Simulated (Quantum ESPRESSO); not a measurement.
**FePt3 (Isoferroplatinum): energy against a fixed spin moment**

Aim: the energy of FePt3 (Isoferroplatinum) as a function of the total spin moment of its primitive cell.

Calculated with Quantum ESPRESSO 7.5; PBEsol; plane waves with GBRV 1.5 PBEsol potentials, no spin-orbit coupling.

**1. The starting structure**

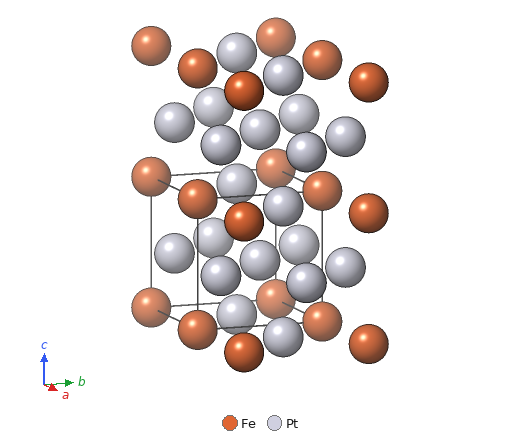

The starting structure, seen slightly off an axis (iron orange, platinum light grey). 2×1×2 cells are drawn. Some periodic images of atoms are drawn too.

The cell comes from the Crystallography Open Database.

**2. The free run**

The input, pw.in:

```
&CONTROL
  calculation = 'scf'
  prefix = 'pwscf'
  outdir = './tmp'
  pseudo_dir = './pseudo'
  disk_io = 'nowf'
/
&SYSTEM
  ibrav = 0
  nat = 4
  ntyp = 2
  ecutwfc = 40
  ecutrho = 280
  nbnd = 43
  occupations = 'smearing'
  smearing = 'fd'
  degauss = 0.00734986
  nspin = 2
  starting_magnetization(1) = 0.175
  starting_magnetization(2) = 0
/
&ELECTRONS
  conv_thr = 8d-09
  electron_maxstep = 150
  mixing_beta = 0.3
/
ATOMIC_SPECIES
Fe     55.8450 fe_pbesol_v1.5.uspp.F.UPF
Pt    195.0840 pt_pbesol_v1.4.uspp.F.UPF
CELL_PARAMETERS angstrom
   3.8640000000    0.0000000000    0.0000000000
   0.0000000000    3.8640000000    0.0000000000
   0.0000000000    0.0000000000    3.8640000000
ATOMIC_POSITIONS crystal
Fe      0.0000000000    0.0000000000    0.0000000000
Pt      0.0000000000    0.5000000000    0.5000000000
Pt      0.5000000000    0.0000000000    0.5000000000
Pt      0.5000000000    0.5000000000    0.0000000000
K_POINTS automatic
8 8 8 0 0 0
```

On the command line:

```console
$ OMP_NUM_THREADS=1 mpirun -n 2 pw.x -nk 2 -in pw.in > pw.out
```

The program printed:

```text
Program PWSCF v.7.5 starts

     Message from routine setup:
     using ibrav=0 with symmetry is DISCOURAGED, use correct ibrav instead

     K-points division:     npool     =       2
     Subspace diagonalization in iterative solution of the eigenvalue problem:

     G-vector sticks info
     --------------------
     sticks:   dense  smooth     PW     G-vecs:    dense   smooth      PW
     Sum        1201     673    213                31031    13301    2325

     Using Slab Decomposition

     bravais-lattice index     =            0
     lattice parameter (alat)  =       7.3019  a.u.
     unit-cell volume          =     389.3211 (a.u.)^3
     number of atoms/cell      =            4
     number of atomic types    =            2
     number of electrons       =        64.00
     number of Kohn-Sham states=           43
     kinetic-energy cutoff     =      40.0000  Ry
     charge density cutoff     =     280.0000  Ry
     scf convergence threshold =      8.0E-09
     mixing beta               =       0.3000
     number of iterations used =            8  plain     mixing
     Exchange-correlation= SLA  PW   PSX  PSC
                           (   1   4  10   8   0   0   0)

     celldm(1)=   7.301902  celldm(2)=   0.000000  celldm(3)=   0.000000
     celldm(4)=   0.000000  celldm(5)=   0.000000  celldm(6)=   0.000000

     crystal axes: (cart. coord. in units of alat)
               a(1) = (   1.000000   0.000000   0.000000 )
               a(2) = (   0.000000   1.000000   0.000000 )
               a(3) = (   0.000000   0.000000   1.000000 )

     reciprocal axes: (cart. coord. in units 2 pi/alat)
               b(1) = (  1.000000  0.000000  0.000000 )
               b(2) = (  0.000000  1.000000  0.000000 )
               b(3) = (  0.000000  0.000000  1.000000 )

     PseudoPot. # 1 for Fe read from file:
     fe_pbesol_v1.5.uspp.F.UPF
     Pseudo is Ultrasoft + core correction, Zval = 16.0
     Generated by new atomic code, or converted to UPF format
     Using radial grid of  861 points,  6 beta functions with:
                l(1) =   0
                l(2) =   0
                l(3) =   1
                l(4) =   1
                l(5) =   2
                l(6) =   2
     Q(r) pseudized with  8 coefficients,  rinner =    1.000   1.000   1.000
                                                       1.000   1.000

     PseudoPot. # 2 for Pt read from file:
     pt_pbesol_v1.4.uspp.F.UPF
     Pseudo is Ultrasoft + core correction, Zval = 16.0
     Generated by new atomic code, or converted to UPF format
     Using radial grid of  985 points,  6 beta functions with:
                l(1) =   0
                l(2) =   0
                l(3) =   1
                l(4) =   1
                l(5) =   2
                l(6) =   2
     Q(r) pseudized with  8 coefficients,  rinner =    1.300   1.300   1.300
                                                       1.300   1.300

     atomic species   valence    mass     pseudopotential
     Fe               16.00    55.84500     Fe( 1.00)
     Pt               16.00   195.08400     Pt( 1.00)

     Starting magnetic structure
     atomic species   magnetization
     Fe              0.175
     Pt              0.000

     48 Sym. Ops., with inversion, found

   Cartesian axes

     site n.     atom                  positions (alat units)
         1        Fe     tau(   1) = (   0.0000000   0.0000000   0.0000000  )
         2        Pt     tau(   2) = (   0.0000000   0.5000000   0.5000000  )
         3        Pt     tau(   3) = (   0.5000000   0.0000000   0.5000000  )
         4        Pt     tau(   4) = (   0.5000000   0.5000000   0.0000000  )

     number of k points=    35  Fermi-Dirac smearing, width (Ry)=  0.0073
                       cart. coord. in units 2pi/alat
        k(    1) = (   0.0000000   0.0000000   0.0000000), wk =   0.0019531
        k(    2) = (   0.0000000   0.0000000   0.1250000), wk =   0.0117188
        k(    3) = (   0.0000000   0.0000000   0.2500000), wk =   0.0117188
        k(    4) = (   0.0000000   0.0000000   0.3750000), wk =   0.0117188
        k(    5) = (   0.0000000   0.0000000  -0.5000000), wk =   0.0058594
        [... 30 further k-points ...]

     Dense  grid:    31031 G-vectors     FFT dimensions: (  40,  40,  40)

     Smooth grid:    13301 G-vectors     FFT dimensions: (  30,  30,  30)

     Check: negative core charge=   -0.000015
     Generating pointlists ...
     new r_m :   0.2917 (alat units)  2.1298 (a.u.) for type    1
     new r_m :   0.2917 (alat units)  2.1298 (a.u.) for type    2

     Initial potential from superposition of free atoms

     starting charge      61.5000, renormalised to      64.0000

     negative rho (up, down):  2.752E-01 2.753E-01
     Starting wfcs are   49 randomized atomic wfcs

     Self-consistent Calculation

     iteration #  1     ecut=    40.00 Ry     beta= 0.30
     Davidson diagonalization with overlap
     ethr =  1.00E-02,  avg # of iterations =  3.3

     negative rho (up, down):  2.585E-01 2.580E-01

     total energy              =    -877.57992249 Ry
     estimated scf accuracy    <      14.45535213 Ry

     total magnetization       =     0.87 Bohr mag/cell
     absolute magnetization    =     0.92 Bohr mag/cell

     iteration #  2     ecut=    40.00 Ry     beta= 0.30
     Davidson diagonalization with overlap
     ethr =  1.00E-02,  avg # of iterations =  2.4

     negative rho (up, down):  2.586E-01 2.582E-01

     total energy              =    -880.45827896 Ry
     estimated scf accuracy    <      31.76699388 Ry

     total magnetization       =     0.11 Bohr mag/cell
     absolute magnetization    =     0.13 Bohr mag/cell

     iteration #  3     ecut=    40.00 Ry     beta= 0.30
     Davidson diagonalization with overlap
     ethr =  1.00E-02,  avg # of iterations =  2.7

     negative rho (up, down):  2.549E-01 2.523E-01

     total energy              =    -881.57977851 Ry
     estimated scf accuracy    <       1.16548081 Ry

     total magnetization       =     3.57 Bohr mag/cell
     absolute magnetization    =     3.60 Bohr mag/cell

     [... further iterations left out ...]

     iteration # 14     ecut=    40.00 Ry     beta= 0.30
     Davidson diagonalization with overlap
     ethr =  3.47E-08,  avg # of iterations =  1.0

     negative rho (up, down):  2.537E-01 2.450E-01

     total energy              =    -881.91542564 Ry
     estimated scf accuracy    <       0.00000225 Ry

     total magnetization       =     4.19 Bohr mag/cell
     absolute magnetization    =     4.37 Bohr mag/cell

     iteration # 15     ecut=    40.00 Ry     beta= 0.30
     Davidson diagonalization with overlap
     ethr =  3.52E-09,  avg # of iterations =  1.0

     negative rho (up, down):  2.538E-01 2.450E-01

     total energy              =    -881.91542584 Ry
     estimated scf accuracy    <       0.00000019 Ry

     total magnetization       =     4.19 Bohr mag/cell
     absolute magnetization    =     4.37 Bohr mag/cell

     iteration # 16     ecut=    40.00 Ry     beta= 0.30
     Davidson diagonalization with overlap
     ethr =  2.90E-10,  avg # of iterations =  2.2

     negative rho (up, down):  2.538E-01 2.450E-01

     total energy              =    -881.91542589 Ry
     estimated scf accuracy    <       0.00000001 Ry

     total magnetization       =     4.19 Bohr mag/cell
     absolute magnetization    =     4.37 Bohr mag/cell

     iteration # 17     ecut=    40.00 Ry     beta= 0.30
     Davidson diagonalization with overlap
     ethr =  2.01E-11,  avg # of iterations =  3.3

     negative rho (up, down):  2.538E-01 2.450E-01

     Magnetic moment per site  (integrated on atomic sphere of radius R)
     atom   1 (R=0.292)  charge= 14.7501  magn=  3.2546
     atom   2 (R=0.292)  charge= 13.9678  magn=  0.3279
     atom   3 (R=0.292)  charge= 13.9678  magn=  0.3279
     atom   4 (R=0.292)  charge= 13.9678  magn=  0.3279

     End of self-consistent calculation

     [... lines left out ...]
     the Fermi energy is    21.4302 ev

!    total energy              =    -881.91542589 Ry
     estimated scf accuracy    <          1.3E-09 Ry
     smearing contrib. (-TS)   =      -0.01058289 Ry
     internal energy E=F+TS    =    -881.90484300 Ry

     The total energy is F=E-TS. E is the sum of the following terms:
     one-electron contribution =    -184.35454588 Ry
     hartree contribution      =     144.44191336 Ry
     xc contribution           =    -199.02289543 Ry
     ewald contribution        =    -642.96931505 Ry

     total magnetization       =     4.19 Bohr mag/cell
     absolute magnetization    =     4.37 Bohr mag/cell

     convergence has been achieved in  17 iterations

=------------------------------------------------------------------------------=
   JOB DONE.
=------------------------------------------------------------------------------=
```

Elapsed: 64 s, on 2 MPI ranks of Arm Neoverse V1, shared host; peak memory 0.32 GiB; 2.1 min of CPU time.

Spin moment in the atom's sphere by atom:

| atom | spin moment in the atom's sphere (μB) |
| --- | --- |
| Fe1 | 3.25 |
| Pt2 | 0.33 |
| Pt3 | 0.33 |
| Pt4 | 0.33 |

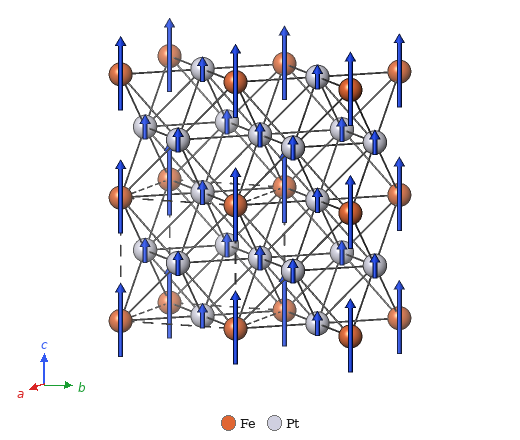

Spin moment in the atom's sphere as arrows, the longest 3.25 μB. Up and down stand for the sign. Arrows give size and sign along the axis of quantisation, drawn up and down the page. Each arrow also spans its atom, so small moments look longer than they are. 1×2×2 cells are drawn. Some periodic images of atoms are drawn too.

Read from the output:

| Item | Value |
| --- | --- |
| smearing term TS | 0.1440 eV |
| magnetization | 4.194 μB |
| absolute magnetization | 4.368 μB |
| final state | ferromagnetic |

**3. Moment fixed at 0 μB**

The two spin channels are filled to separate Fermi energies, so that the total moment meets the target. Half of the up one less the down one is the slope dE/dM.

Edit pw.in of step 2 so:

```diff
@@ -13,3 +13,3 @@
   ecutrho = 280
-  nbnd = 43
+  nbnd = 45
   occupations = 'smearing'
@@ -18,4 +18,5 @@
   nspin = 2
-  starting_magnetization(1) = 0.175
+  starting_magnetization(1) = 0.0088
   starting_magnetization(2) = 0
+  tot_magnetization = 0
 /
```

The program printed:

```text
     [... lines left out ...]
Program PWSCF v.7.5 starts
     [... lines left out ...]
     number of atoms/cell      =            4
     [... lines left out ...]
     number of electrons       =        64.00 (up:  32.00, down:  32.00)
     number of Kohn-Sham states=           45
     kinetic-energy cutoff     =      40.0000  Ry
     charge density cutoff     =     280.0000  Ry
     scf convergence threshold =      8.0E-09
     [... lines left out ...]
     48 Sym. Ops., with inversion, found
     [... lines left out ...]
     number of k points=    35  Fermi-Dirac smearing, width (Ry)=  0.0073
     [... lines left out ...]
     iteration # 22     ecut=    40.00 Ry     beta= 0.30
     [... lines left out ...]
     Magnetic moment per site  (integrated on atomic sphere of radius R)
     atom   1 (R=0.292)  charge= 14.8758  magn=  0.0003
     atom   2 (R=0.292)  charge= 13.9304  magn= -0.0001
     atom   3 (R=0.292)  charge= 13.9304  magn= -0.0001
     atom   4 (R=0.292)  charge= 13.9304  magn= -0.0001
     [... lines left out ...]
     the spin up/dw Fermi energies are    21.1965   21.1967 ev
!    total energy              =    -881.84022440 Ry
     estimated scf accuracy    <          3.6E-09 Ry
     smearing contrib. (-TS)   =      -0.02070504 Ry
     [... lines left out ...]
     total magnetization       =     0.00 Bohr mag/cell
     absolute magnetization    =     0.00 Bohr mag/cell
     convergence has been achieved in  22 iterations
```

Wall time 81 s (2 MPI ranks); peak memory 0.33 GiB; 2.7 min of CPU time.

Read from the output:

```
magnetization                                 : 0 μB
absolute magnetization                        : 0 μB
half the difference of the two Fermi energies : -0.1 meV
largest moment                                : 0 μB
```

**4. Moment fixed at 0.708 μB**

Edit pw.in of step 3 so:

```diff
@@ -18,5 +18,5 @@
   nspin = 2
-  starting_magnetization(1) = 0.0088
+  starting_magnetization(1) = 0.0442
   starting_magnetization(2) = 0
-  tot_magnetization = 0
+  tot_magnetization = 0.708
 /
```

The program printed:

```text
     [... lines left out ...]
Program PWSCF v.7.5 starts
     [... lines left out ...]
     number of atoms/cell      =            4
     [... lines left out ...]
     number of electrons       =        64.00 (up:  32.35, down:  31.65)
     number of Kohn-Sham states=           45
     kinetic-energy cutoff     =      40.0000  Ry
     charge density cutoff     =     280.0000  Ry
     scf convergence threshold =      8.0E-09
     [... lines left out ...]
     48 Sym. Ops., with inversion, found
     [... lines left out ...]
     number of k points=    35  Fermi-Dirac smearing, width (Ry)=  0.0073
     [... lines left out ...]
     iteration # 26     ecut=    40.00 Ry     beta= 0.30
     [... lines left out ...]
     Magnetic moment per site  (integrated on atomic sphere of radius R)
     atom   1 (R=0.292)  charge= 14.8632  magn=  1.3545
     atom   2 (R=0.292)  charge= 13.9360  magn= -0.1964
     atom   3 (R=0.292)  charge= 13.9360  magn= -0.1964
     atom   4 (R=0.292)  charge= 13.9360  magn= -0.1964
     [... lines left out ...]
     the spin up/dw Fermi energies are    20.9954   21.4838 ev
!    total energy              =    -881.84737850 Ry
     estimated scf accuracy    <          2.6E-09 Ry
     smearing contrib. (-TS)   =      -0.02055898 Ry
     [... lines left out ...]
     total magnetization       =     0.71 Bohr mag/cell
     absolute magnetization    =     2.04 Bohr mag/cell
     convergence has been achieved in  26 iterations
```

Run time: 1.7 min. Hardware: 2 MPI ranks; peak memory 0.26 GiB.

Spin moment in the atom's sphere by atom:

| atom | spin moment in the atom's sphere (μB) |
| --- | --- |
| Fe1 | 1.35 |
| Pt2 | -0.20 |
| Pt3 | -0.20 |
| Pt4 | -0.20 |

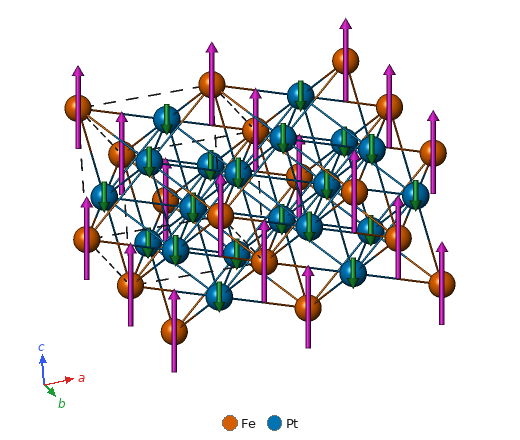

Spin moment in the atom's sphere as arrows, the longest 1.35 μB. Up and down stand for the sign. Arrows give size and sign along the axis of quantisation, drawn up and down the page. Each arrow also spans its atom, so small moments look longer than they are. The two directions have two colours. 2×2×1 cells are drawn. Some periodic images of atoms are drawn too.

Numbers from this step:

* magnetization: 0.708 μB
* absolute magnetization: 2.038 μB
* half the difference of the two Fermi energies: -244.2 meV

**5. Moment fixed at 1.416 μB**

Edit pw.in of step 4 so:

```diff
@@ -18,5 +18,5 @@
   nspin = 2
-  starting_magnetization(1) = 0.0442
+  starting_magnetization(1) = 0.0885
   starting_magnetization(2) = 0
-  tot_magnetization = 0.708
+  tot_magnetization = 1.416
 /
```

The program printed:

```text
     [... lines left out ...]
Program PWSCF v.7.5 starts
     [... lines left out ...]
     number of atoms/cell      =            4
     [... lines left out ...]
     number of electrons       =        64.00 (up:  32.71, down:  31.29)
     number of Kohn-Sham states=           45
     kinetic-energy cutoff     =      40.0000  Ry
     charge density cutoff     =     280.0000  Ry
     scf convergence threshold =      8.0E-09
     [... lines left out ...]
     48 Sym. Ops., with inversion, found
     [... lines left out ...]
     number of k points=    35  Fermi-Dirac smearing, width (Ry)=  0.0073
     [... lines left out ...]
     iteration # 23     ecut=    40.00 Ry     beta= 0.30
     [... lines left out ...]
     Magnetic moment per site  (integrated on atomic sphere of radius R)
     atom   1 (R=0.292)  charge= 14.8407  magn=  2.1626
     atom   2 (R=0.292)  charge= 13.9448  magn= -0.2200
     atom   3 (R=0.292)  charge= 13.9448  magn= -0.2200
     atom   4 (R=0.292)  charge= 13.9448  magn= -0.2200
     [... lines left out ...]
     the spin up/dw Fermi energies are    20.9256   21.6610 ev
!    total energy              =    -881.86366982 Ry
     estimated scf accuracy    <          2.5E-09 Ry
     smearing contrib. (-TS)   =      -0.01932425 Ry
     [... lines left out ...]
     total magnetization       =     1.42 Bohr mag/cell
     absolute magnetization    =     2.97 Bohr mag/cell
     convergence has been achieved in  23 iterations
```

It took 88 s on 2 MPI ranks; peak memory 0.26 GiB.

This step gave:

* magnetization: 1.416 μB
* absolute magnetization: 2.965 μB
* half the difference of the two Fermi energies: -367.7 meV
* largest moment: 2.163 μB

**6. All moments**

The runs not shown differ in the target, the start and the number of states alone. The point at 4.19 μB is the free run, entered with slope zero.

Energy over the lowest against total spin moment:

| total spin moment (μB a cell) | energy over the lowest (meV a cell) |
| --- | --- |
| 0.00 | 1023 |
| 0.71 | 926 |
| 1.42 | 704 |
| 2.12 | 430 |
| 2.83 | 187 |
| 3.54 | 43.4 |
| 4.19 | 0 |
| 4.25 | 0.290 |
| 4.95 | 64.5 |
| 5.66 | 306 |

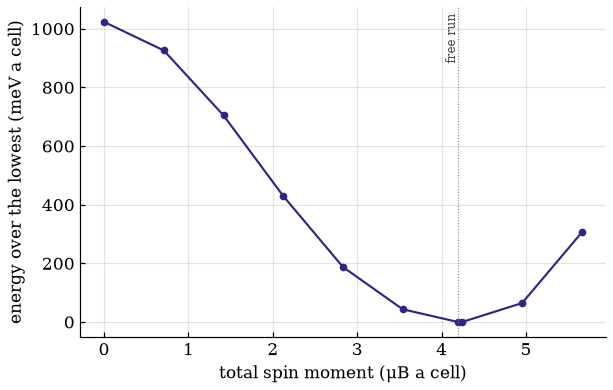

Energy over the lowest, plotted against total spin moment.

The dE/dM by total spin moment:

| total spin moment (μB a cell) | dE/dM (meV/μB) |
| --- | --- |
| 0.00 | -0.0701 |
| 0.71 | -244 |
| 1.42 | -368 |
| 2.12 | -388 |
| 2.83 | -278 |
| 3.54 | -131 |
| 4.19 | 0 |
| 4.25 | 11.0 |
| 4.95 | 183 |
| 5.66 | 538 |

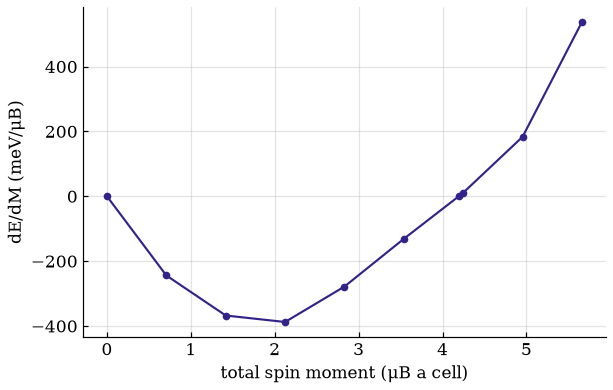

dE/dM, plotted against total spin moment.

The largest site moment by total spin moment:

| total spin moment (μB a cell) | largest site moment (μB) |
| --- | --- |
| 0.00 | 3.2e-4 |
| 0.71 | 1.35 |
| 1.42 | 2.16 |
| 2.12 | 2.70 |
| 2.83 | 2.98 |
| 3.54 | 3.14 |
| 4.19 | 3.25 |
| 4.25 | 3.26 |
| 4.95 | 3.37 |
| 5.66 | 3.52 |

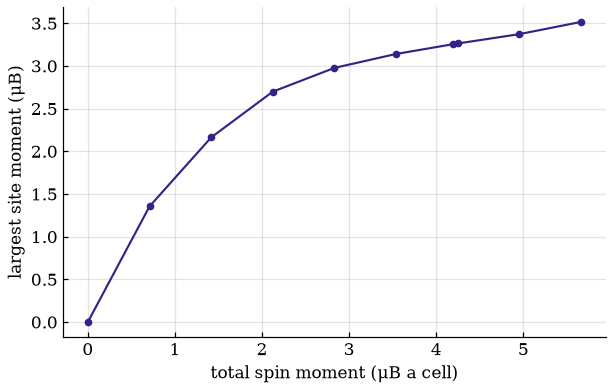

Largest site moment against total spin moment.

**7. Outcome**

* moment of the free run: 4.19 μB a cell
* energy at zero total moment: 1023 meV a cell over the lowest
* ΔE/ΔM² from the lowest point to 4.95 and to 3.54 μB: 112 and 101 meV/μB²

What this shows: At zero total moment the site moments vanish, so the 1023 meV a cell is the energy of forming them. The points show one minimum alone. The cell holds one seeded atom, so opposed orders, which may lie lower, cannot form in it. Energies are free energies at an electronic temperature of 1160 K, which lowers moments and differences where the moments are itinerant.

[Logs and program files are shortened in this print: banners, set-up blocks, solver, clock and traceback lines can be left out without a mark of their own.]

[Logs are printed without paths, hosts, clocks, repeated set-up lines and the standing remarks that a program may print on its own settings, such as how far it seeks lower states.]

[Hosts, paths, dates, database ids (printed as entryN), source tags and the programs' standing remarks are cut or masked in the printed files.]

[Where a cell is said to come from a database of computed structures, the database is the Materials Project.]
